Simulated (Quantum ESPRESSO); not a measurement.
# CaRh₂P₂ seen along its three axes

CaRh₂P₂, tetragonal, space group I4/mmm (No. 139), with a = 4.037 Å and c = 9.737 Å. This is the relaxed structure, by PBE in Quantum ESPRESSO.

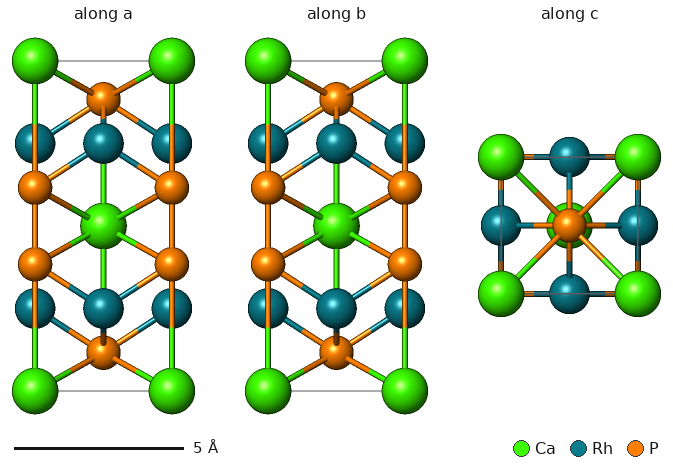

Down c the outline of the cell is a square, 4.04 Å on a side. The other two views show the cell's height c = 9.74 Å.

Atoms that lie behind one another merge in such a view: the 27 balls drawn show at 17 places down a, 17 places down b and 9 places down c.

The run (Quantum ESPRESSO's pw.x, cell relaxation, PBE, CaP2Rh2, 5 atoms, k-mesh 10×10×10, cutoff 612.3 eV) took 4.5 min on 4 MPI ranks of Intel Xeon 6975P-C (Granite Rapids), shared host.

[This study's Quantum ESPRESSO runs used version 7.5.]
